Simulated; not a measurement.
# Polarisability and absorbance of two-dimensional MgCl2 (model structure)

Aim: how much light one layer of MgCl2 (model structure) absorbs, and at which energies. The cell was made here by substitution or stacking, whether or not such a phase is known.

Method: DFT, PBE, plane-wave PAW, default files, scalar-relativistic, independent-particle optical response without local fields.

### 1. Set-up

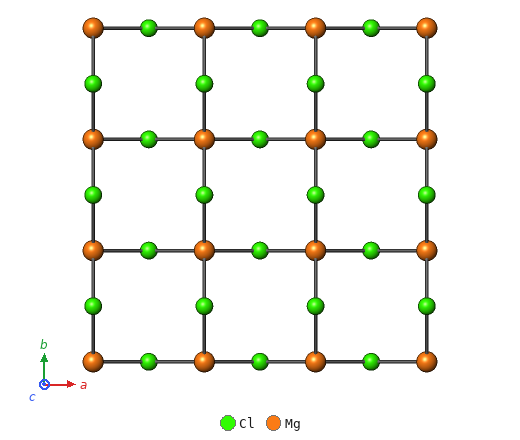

The starting structure, seen from above (chlorine green, magnesium orange). 3×3×1 cells are drawn. Some periodic images of atoms are drawn too.

The cell holds 3 atoms: 2 Cl and 1 Mg. Its edges and angles: a = 4.045 Å, b = 4.045 Å, c = 29.505 Å, α = 90.0°, β = 90.0°, γ = 90.0°. All Cd replaced by Mg in a single layer of CdCl2. Vacuum lies along c. The height across the vacuum is the one that the program set for its solve, not the one typed.

### 2. Relaxation

Spectra hang on bond lengths, so the cell is first brought to its minimum.

This step: DFT, PBE, plane-wave PAW, default files, scalar-relativistic, relaxation.

Input file input.yaml:

```yaml
crystal:
  lattice:
    - [4.04544321, 0.0, 0.0]
    - [0.0, 4.04544321, 0.0]
    - [0.0, 0.0, 18.87485745]
  atoms:
    - { symbol: Cl, position: [0.5, 0.0, 0.42443512] }
    - { symbol: Cl, position: [0.0, 0.5, 0.57556488] }
    - { symbol: Mg, position: [0.0, 0.0, 0.5] }
  periodic: [true, true, false]
kpoints:
  mp_grid: { grid: [7, 7, 1] }
scf:
  occupations: { method: fermi_dirac, width: 0.05 }
hamiltonian:
  xc: pbe
  pseudopotentials: { kind: paw }
output:
  forces: true
  stress: true
relax:
  f_tol: 0.02
  max_steps: 50
  cell: {}
```

Started as:

```sh
$ dft run input.yaml --threads 4 --pin off --max-ram 8192MiB --backend cpu --events-out ev --progress --plain --runs-dir out
```

Numbers of over 12 decimals in the logs are rounded to 6 here.

The program printed:

```text
Warning: crystal.periodic: the lattice vector that does not repeat stood 0.000° off the slab's normal, 18.875 Å along it as the deck builds it. The run solves the slab on a vector along the normal, 29.505 Å long, with every atom where it was (on the deck's vector they left 16.02 Å outside them, and the widest stretch free of ions among them is 1.43 Å). A fractional position that the run reports is one of the run's ce [...]
crystal.periodic: the lattice vector that does not repeat stood 0.000° off the slab's normal, 18.875 Å along it as the deck builds it. The run solves the slab on a vector along the normal, 29.505 Å long, with every atom where it was (on the deck's vector they left 16.02 Å outside them, and the widest stretch free of ions among them is 1.43 Å). A fractional position that the run reports is one of the run's cell, which [...]
Engine: dft, x86_64-unknown-linux-gnu
Pseudopotentials: kind: paw
Pseudopotential: Cl, paw, valence charge 7, recommended cutoff 420 eV (normal), Cl.paw
Pseudopotential: Mg, paw, valence charge 10, recommended cutoff 420 eV (normal), Mg.paw
Functional definition: PBE
  parameter kappa = 0.804
  parameter beta = 0.066725
  exchange = pbe_x(kappa = kappa, mu = beta*pi^2/3)
  correlation = pbe_c(beta = beta)
Crystal: 3 atoms, lattice volume = 482.869 Å³
Basis set: ecut = 420 eV, 9467 PW (Γ), exchange–correlation on 60×60×400 points (8 copies of the dense FFT grid, shifted against one another)
Bands: 16, of which v1, the nominal top of the filled ones, is band 12 counted from 1 (11 counted from 0)
Symmetry: 8 space group operations
Space group: P-4m2 (ITA 115), of the structure as read, at distance tolerance 7.8e-5 Å
k-points: 10 of 49
Non-local potential: Cl, projectors of the file, l = 0: 2, l = 1: 2, l = 2: 2
Non-local potential: Mg, projectors of the file, l = 0: 3, l = 1: 2, l = 2: 1
PAW form: soft (Blöchl's): semilocal exchange-correlation on the pseudo side does not see the compensation charge
PAW one-centre angular grid: Cl, 110 points (default); XC on 64 Gauss nodes
PAW one-centre angular grid: Mg, 110 points (default); XC on 64 Gauss nodes
Initial density: superposition of atomic densities (neutral atoms: chi_scale 0, normalization atom), corrected by the library's trained network
Initial wavefunctions: pseudopotential atomic-orbital guess
Functional: x = pbe(κ = 0.804, μ = 0.219515), c = pbe(β = 0.066725)
SCF iter   1: F=—  HF=-4088.028680 eV  |F-HF|=—  |Δ(HF+E_count)|=         —  Δρ=2.48e-4  dr2=6.05e-4  ethr=1.77e-3  ⟨swp⟩=11.0  Hψ=1324  notcnv=0
preconditioner: auto → Resta (q_TF=auto, 1.654 Å⁻¹)  ε∞=1.3  [insulator: Δε(μ)=4.802 eV  Ē_g=11.546 eV  σ=0.050 eV  W_gap=1.00  n_scr=34 (ndim 8)  ℏωp=6.8 eV  f_vac=0.787  D(μ)=0.00/eV (n_scr^D=0)  ε∞_Penn≈1.3  vacuum switching on, ρ_ref=9.7e-3 e/Å³]
SCF iter   2: F=—  HF=-4088.030917 eV  |F-HF|=—  |Δ(HF+E_count)|=   2.24e-3  Δρ=2.23e-4  dr2=5.55e-4  ethr=2.52e-6  ⟨swp⟩=3.8  Hψ=498  notcnv=0
SCF iter   3: F=—  HF=-4088.031032 eV  |F-HF|=—  |Δ(HF+E_count)|=   1.15e-4  Δρ=1.05e-4  dr2=1.01e-4  ethr=2.31e-6  ⟨swp⟩=2.0  Hψ=233  notcnv=0
SCF iter   4: F=—  HF=-4088.031671 eV  |F-HF|=—  |Δ(HF+E_count)|=   6.39e-4  Δρ=5.80e-5  dr2=4.00e-5  ethr=4.19e-7  ⟨swp⟩=3.1  Hψ=303  notcnv=0
SCF iter   5: F=—  HF=-4088.031705 eV  |F-HF|=—  |Δ(HF+E_count)|=   3.33e-5  Δρ=3.18e-5  dr2=1.42e-5  ethr=1.67e-7  ⟨swp⟩=2.1  Hψ=243  notcnv=0
SCF iter   6: F=—  HF=-4088.031702 eV  |F-HF|=—  |Δ(HF+E_count)|=   2.66e-6  Δρ=1.48e-5  dr2=2.72e-6  ethr=5.92e-8  ⟨swp⟩=2.1  Hψ=210  notcnv=0
SCF iter   7: F=—  HF=-4088.031701 eV  |F-HF|=—  |Δ(HF+E_count)|=   7.50e-7  Δρ=4.78e-6  dr2=3.27e-7  ethr=1.13e-8  ⟨swp⟩=2.5  Hψ=241  notcnv=0
SCF iter   8: F=-4088.031701 eV  HF=-4088.031701 eV  |F-HF|=4.94e-9  |Δ(HF+E_count)|=   9.45e-8  Δρ=7.78e-7  dr2=6.89e-9  ethr=4.17e-10  ⟨swp⟩=5.7  Hψ=617  notcnv=0
SCF 1 converged in 8 iterations: F = -4088.031701 eV  dr2 = 6.89e-9
  greatest PAW one-centre occupation: 1.000 electrons in one spin orbital (limit 2), on the Mg atom at site 2 (counted from 0), in its partial waves of l = 0
relax step   1: F+E_penalty+E_count = -4088.03170112 eV  Δ(F+E_penalty+E_count) = +0.000e0 eV  max|allowed force component| = 6.754e-1 eV/Å  Δτ_max = 0.0000 Å  P = -1.868 N/m  Ω = 482.869 Å³  fix = [c, alpha, beta]  reactions: c +0.000 N/m  (8 SCF iters, dr2 threshold 1.00e-7 eV, accepted)
Crystal: 3 atoms, lattice volume = 476.879 Å³
Basis set: ecut = 420 eV, 9315 PW (Γ), exchange–correlation on 60×60×400 points (8 copies of the dense FFT grid, shifted against one another)
Initial density: handed on by an earlier stage of this run
Initial wavefunctions: those handed on with the density
iter 1 solved again at ethr=1.89e-4 eV; its pass at ethr=3.10e-3 eV (dr2=4.54e-2 eV) is discarded
SCF iter   1: F=—  HF=-4088.157305 eV  |F-HF|=—  |Δ(HF+E_count)|=         —  Δρ=2.04e-3  dr2=4.79e-2  ethr=1.89e-4  ⟨swp⟩=2.0  Hψ=1292  notcnv=0
preconditioner: auto → Resta (q_TF=auto, 1.658 Å⁻¹)  ε∞=1.3  [insulator: Δε(μ)=5.110 eV  Ē_g=11.835 eV  σ=0.050 eV  W_gap=1.00  n_scr=34 (ndim 8)  ℏωp=6.8 eV  f_vac=0.795  D(μ)=0.00/eV (n_scr^D=0)  ε∞_Penn≈1.3  vacuum switching on, ρ_ref=1.0e-2 e/Å³]
SCF iter   2: F=—  HF=-4088.142518 eV  |F-HF|=—  |Δ(HF+E_count)|=   1.48e-2  Δρ=9.48e-4  dr2=2.69e-3  ethr=1.89e-4  ⟨swp⟩=3.0  Hψ=296  notcnv=0
SCF iter   3: F=—  HF=-4088.141859 eV  |F-HF|=—  |Δ(HF+E_count)|=   6.59e-4  Δρ=3.77e-4  dr2=4.84e-4  ethr=1.12e-5  ⟨swp⟩=2.8  Hψ=248  notcnv=0
SCF iter   4: F=—  HF=-4088.141830 eV  |F-HF|=—  |Δ(HF+E_count)|=   2.95e-5  Δρ=5.60e-5  dr2=9.91e-6  ethr=2.02e-6  ⟨swp⟩=2.3  Hψ=241  notcnv=0
SCF iter   5: F=—  HF=-4088.141861 eV  |F-HF|=—  |Δ(HF+E_count)|=   3.18e-5  Δρ=1.41e-5  dr2=1.22e-6  ethr=4.13e-8  ⟨swp⟩=3.0  Hψ=291  notcnv=0
SCF iter   6: F=-4088.141861 eV  HF=-4088.141861 eV  |F-HF|=4.50e-8  |Δ(HF+E_count)|=   4.10e-7  Δρ=3.78e-6  dr2=7.99e-8  ethr=1.25e-9  ⟨swp⟩=5.3  Hψ=623  notcnv=0
SCF 2 converged in 6 iterations: F = -4088.141861 eV  dr2 = 7.99e-8
relax step   2: F+E_penalty+E_count = -4088.14186092 eV  Δ(F+E_penalty+E_count) = -1.102e-1 eV  max|allowed force component| = 1.311e-1 eV/Å  Δτ_max = 0.1134 Å  P = -0.781 N/m  Ω = 476.879 Å³  energy of the carried Pulay correction = +1.457e-5 eV  fix = [c, alpha, beta]  reactions: c -0.000 N/m  (6 SCF iters, dr2 threshold 3.00e-7 eV, accepted)
Crystal: 3 atoms, lattice volume = 468.815 Å³
Basis set: ecut = 420 eV, 9203 PW (Γ), exchange–correlation on 60×60×400 points (8 copies of the dense FFT grid, shifted against one another)
iter 1 solved again at ethr=1.05e-5 eV; its pass at ethr=3.10e-3 eV (dr2=2.51e-3 eV) is discarded
SCF iter   1: F=—  HF=-4088.153393 eV  |F-HF|=—  |Δ(HF+E_count)|=         —  Δρ=4.53e-4  dr2=2.56e-3  ethr=1.05e-5  ⟨swp⟩=2.1  Hψ=1249  notcnv=0
preconditioner: auto → Resta (q_TF=auto, 1.662 Å⁻¹)  ε∞=1.3  [insulator: Δε(μ)=5.269 eV  Ē_g=11.940 eV  σ=0.050 eV  W_gap=1.00  n_scr=34 (ndim 8)  ℏωp=6.9 eV  f_vac=0.796  D(μ)=0.00/eV (n_scr^D=0)  ε∞_Penn≈1.3  vacuum switching on, ρ_ref=1.0e-2 e/Å³]
SCF iter   2: F=—  HF=-4088.152562 eV  |F-HF|=—  |Δ(HF+E_count)|=   8.31e-4  Δρ=1.82e-4  dr2=1.30e-4  ethr=1.05e-5  ⟨swp⟩=2.1  Hψ=236  notcnv=0
SCF iter   3: F=—  HF=-4088.152569 eV  |F-HF|=—  |Δ(HF+E_count)|=   6.28e-6  Δρ=7.46e-5  dr2=2.21e-5  ethr=5.43e-7  ⟨swp⟩=2.2  Hψ=237  notcnv=0
SCF iter   4: F=—  HF=-4088.152574 eV  |F-HF|=—  |Δ(HF+E_count)|=   5.22e-6  Δρ=1.20e-5  dr2=8.85e-7  ethr=9.19e-8  ⟨swp⟩=2.5  Hψ=258  notcnv=0
SCF iter   5: F=-4088.152575 eV  HF=-4088.152575 eV  |F-HF|=1.47e-8  |Δ(HF+E_count)|=   7.60e-7  Δρ=3.25e-6  dr2=4.06e-8  ethr=1.25e-9  ⟨swp⟩=5.7  Hψ=645  notcnv=0
SCF 3 converged in 5 iterations: F = -4088.152575 eV  dr2 = 4.06e-8
relax step   3: F+E_penalty+E_count = -4088.15257459 eV  Δ(F+E_penalty+E_count) = -1.071e-2 eV  max|allowed force component| = 4.619e-2 eV/Å  Δτ_max = 0.0191 Å  P = -0.266 N/m  Ω = 468.815 Å³  energy of the carried Pulay correction = +3.447e-5 eV  fix = [c, alpha, beta]  reactions: c -0.000 N/m  (5 SCF iters, dr2 threshold 3.00e-7 eV, accepted)
[...]
relax step   4: F+E_penalty+E_count = -4088.15667338 eV  Δ(F+E_penalty+E_count) = -4.099e-3 eV  max|allowed force component| = 5.904e-2 eV/Å  Δτ_max = 0.0129 Å  P = -0.122 N/m  Ω = 462.191 Å³  energy of the carried Pulay correction = +5.108e-5 eV  fix = [c, alpha, beta]  reactions: c -0.000 N/m  (5 SCF iters, dr2 threshold 1.33e-7 eV, accepted)
[...]
relax step   5: F+E_penalty+E_count = -4088.16083856 eV  Δ(F+E_penalty+E_count) = -4.165e-3 eV  max|allowed force component| = 6.911e-3 eV/Å  Δτ_max = 0.0413 Å  P = +0.033 N/m  Ω = 448.481 Å³  energy of the carried Pulay correction = +8.619e-5 eV  fix = [c, alpha, beta]  reactions: c +0.000 N/m  (6 SCF iters, dr2 threshold 2.18e-7 eV, accepted)
Basis set: ecut = 420 eV, 8843 PW (Γ), exchange–correlation on 54×54×400 points (8 copies of the dense FFT grid, shifted against one another)
Initial wavefunctions: pseudopotential atomic-orbital guess (no wavefunctions were taken with the density)
iter 1 solved again at ethr=2.91e-6 eV; its pass at ethr=3.10e-3 eV (dr2=6.98e-4 eV) is discarded
SCF iter   1: F=—  HF=-4088.160831 eV  |F-HF|=—  |Δ(HF+E_count)|=         —  Δρ=7.64e-6  dr2=3.52e-8  ethr=2.91e-6  ⟨swp⟩=3.9  Hψ=1839  notcnv=0
eigensolver tolerance schedule: the retry pair's looser diagonalisation over-reported the residual by 19835.67 of it (diagonalisation noise at an unbounded share of the residual, at the tolerance the schedule requests for it); recorded, not acted on — ethr = c·dr2/N_el stays at c = 1.0e-1
preconditioner: auto → Resta (q_TF=auto, 1.675 Å⁻¹)  ε∞=1.3  [insulator: Δε(μ)=5.300 eV  Ē_g=11.987 eV  σ=0.050 eV  W_gap=1.00  n_scr=34 (ndim 8)  ℏωp=7.0 eV  f_vac=0.792  D(μ)=0.00/eV (n_scr^D=0)  ε∞_Penn≈1.3  vacuum switching on, ρ_ref=1.0e-2 e/Å³]
SCF iter   2: F=—  HF=-4088.160751 eV  |F-HF|=—  |Δ(HF+E_count)|=   7.95e-5  Δρ=4.06e-6  dr2=1.12e-8  ethr=1.47e-10  ⟨swp⟩=4.9  Hψ=508  notcnv=0
SCF iter   3: F=—  HF=-4088.160751 eV  |F-HF|=—  |Δ(HF+E_count)|=   4.94e-8  Δρ=9.82e-7  dr2=5.41e-9  ethr=4.69e-11  ⟨swp⟩=2.0  Hψ=280  notcnv=0
SCF iter   4: F=—  HF=-4088.160751 eV  |F-HF|=—  |Δ(HF+E_count)|=  9.06e-10  Δρ=3.14e-7  dr2=2.34e-10  ethr=2.25e-11  ⟨swp⟩=2.0  Hψ=216  notcnv=0
SCF iter   5: F=-4088.160751 eV  HF=-4088.160751 eV  |F-HF|=5.46e-12  |Δ(HF+E_count)|=  2.96e-10  Δρ=8.11e-8  dr2=1.35e-11  ethr=1.00e-12  ⟨swp⟩=7.0  Hψ=997  notcnv=0
SCF 6 converged in 5 iterations: F = -4088.160751 eV  dr2 = 1.35e-11
relax step   6: F+E_penalty+E_count = -4088.16075133 eV  Δ(F+E_penalty+E_count) = +8.723e-5 eV  max|allowed force component| = 6.913e-3 eV/Å  Δτ_max = 0.0000 Å  P = +0.033 N/m  Ω = 448.481 Å³  fix = [c, alpha, beta]  reactions: c +0.000 N/m  stress off target by 3.26e-2 N/m on what of the cell is left free  SCF on the basis re-selected at this cell (its energy is not comparable with the rows above)  (5 SCF iters)
basis re-selected at this cell: Δ(F+E_penalty+E_count) = +8.723e-5 eV, ΔP = -0.000 N/m vs the last step (what re-selecting the basis moved, of the pressure what is left beyond the Pulay correction that the steps carried, after the strain that the cell walked since its last selection, with what the two solves' SCF thresholds leave and, on support functions, any second-order correction that the steps lacked; it is no measure of the basis error at this ecutwfc). The dense FFT grid was sized anew with the basis: this SCF ran on 27×27×200 points, the steps before it on 30×30×200, so part of this shift can come from that change (see relax.cell in the input reference). [rest of the remark cut]
SCF converged after 5 iterations
Free energy (F): -4088.160751 eV
Harris-Foulkes:  -4088.160751 eV  (|F-HF|=5.46e-12)
Internal energy: -4088.160751 eV  (E = F + TS)
E sigma→0 (E₀):  -4088.160751 eV
Fermi energy:    -5.347454 eV
--- Per-component energies (eV) ---
  E_band       = -645.963236
  E_kinetic    = 398.501659
  E_local      = -23169.024150  (includes V_loc(G=0)·N_el)
  E_nonlocal   = 152.165339
  E_hartree    = 11138.077415
  E_xc         = -243.453390
  E_vxc        = -281.616606  (∫ρ·V_xc dr)
  E_paw        = -1611.263800  (= ΣΔE_a)
  E_vpaw       = -22.144426  (= ΣTr[D̂ρ^β])
  E_aug_tail   = 0.000175  (compensation charges beyond the density's cutoff)
  E_ewald      = 9246.836000
  E_smearing   = -0.000000  (= −TS)
  E_closure    = 0.000000  (closes the sum)
  Σ components = -4088.160751   (vs F -4088.160751, Δ=0.00e0)
--- Forces (eV/Å), atoms counted from 1 ---
  atom   1  Cl     0.00000000     0.00000000    -0.00691271
  atom   2  Cl     0.00000000     0.00000000     0.00691271
  atom   3  Mg     0.00000000     0.00000000     0.00000000
  max |Σ_I F_I| component: 3.23e-27 eV/Å
--- 2D stress c σ (N/m, compression-positive) ---
        0.032608       0.000000      -0.000000
        0.000000       0.032608       0.000000
       -0.000000       0.000000       0.000000
  P = ½ c Tr σ = 0.0326 N/m
--- Relaxed structure (5 steps of the walk, 5 accepted, 1 SCFs on fresh bases) ---
  F+E_penalty+E_count = -4088.16075133 eV   max|allowed force component| = 6.913e-3 eV/Å   (the final SCF, on the basis selected at the relaxed cell)
  cell:  # Å, volume = 448.4810 Å³
    - [3.898732, 0, 0]
    - [0, 3.898732, 0.0]
    - [0, 0.0, 29.505105]
  atoms:
    - { symbol: Cl, position: [0.500000, 0, 0.274171] }
    - { symbol: Cl, position: [0, 0.500000, 0.365544] }
    - { symbol: Mg, position: [0, 0, 0.319857] }
```

Run time: 6.9 s. Hardware: 4 threads of Intel Xeon 6975P-C (Granite Rapids), shared host; peak memory 0.69 GiB.

With the open boundary the program solves in a cell lengthened to 29.5 Å along the normal; volumes below are of that cell.

The steps of the relaxation:

```tsv
step	energy less that of the first step (eV)	largest force component (eV/Å)	volume (Å³)
1	0.0000	0.6754	482.87
2	-0.1102	0.1311	476.88
3	-0.1209	0.0462	468.81
4	-0.1250	0.0590	462.19
5	-0.1291	0.0069	448.48
6*	-0.1291	0.0069	448.48
```

Relaxation steps marked * repeat the geometry before them on a plane-wave basis chosen anew for their cell, so energy and pressure can jump there.

The run keeps the 8 symmetry operations that it works with, so distortions that break them were not tested.

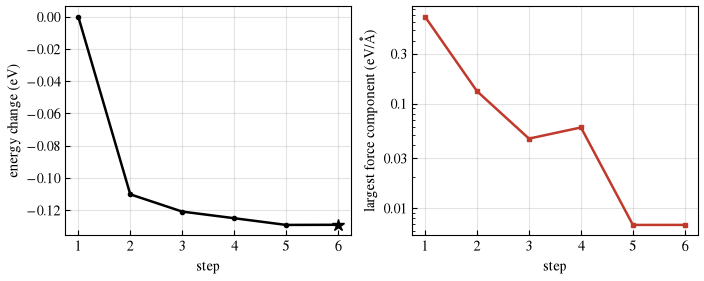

Energy and largest force along the relaxation. Stars mark steps on a basis chosen anew.

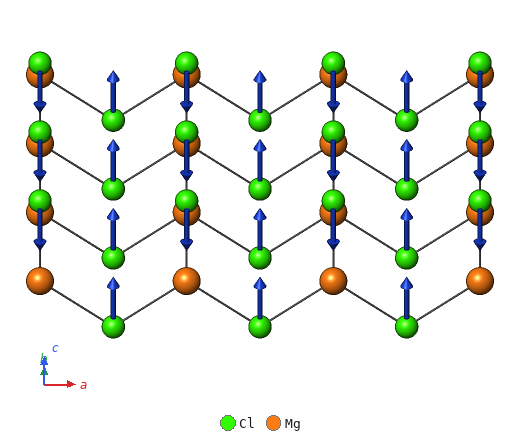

Displacements in the relaxation, exaggerated, measured against the changing cell; the longest in the cell stands for 0.08 Å. 3×3×1 cells are drawn. Some periodic images of atoms are drawn too.

```tsv
cell as run	before	after	change
a (Å)	4.045	3.899	-3.6 %
b (Å)	4.045	3.899	-3.6 %
```

The atoms that moved most (Å, along periodic axes as changes of fractional coordinates times the final cell, across vacuum about the mean position):

```tsv
atom	dx	dy	dz	length
Cl1	0.000	0.000	0.078	0.078
Cl2	0.000	0.000	-0.078	0.078
```

Final coordinates:

```cif
data_structure
_symmetry_space_group_name_H-M 'P 1'
_symmetry_Int_Tables_number 1
_cell_length_a 3.8987
_cell_length_b 3.8987
_cell_length_c 29.5051
_cell_angle_alpha 90.000
_cell_angle_beta 90.000
_cell_angle_gamma 90.000
_cell_volume 448.48
loop_
_atom_site_label
_atom_site_type_symbol
_atom_site_fract_x
_atom_site_fract_y
_atom_site_fract_z
_atom_site_occupancy
Cl1 Cl 0.50000 0.00000 0.27417 1
Cl2 Cl 0.00000 0.50000 0.36554 1
Mg3 Mg 0.00000 0.00000 0.31986 1
```

The relaxation ends with a largest force component of 0.0069 eV/Å.

[end of part 1 of 2]

[Logs are printed without paths, hosts, clocks, repeated set-up lines and the standing remarks that a program may print on its own settings, such as how far it seeks lower states.]

[Hosts, paths, dates, database ids (printed as entryN), source tags and the programs' standing remarks are cut or masked in the printed files.]
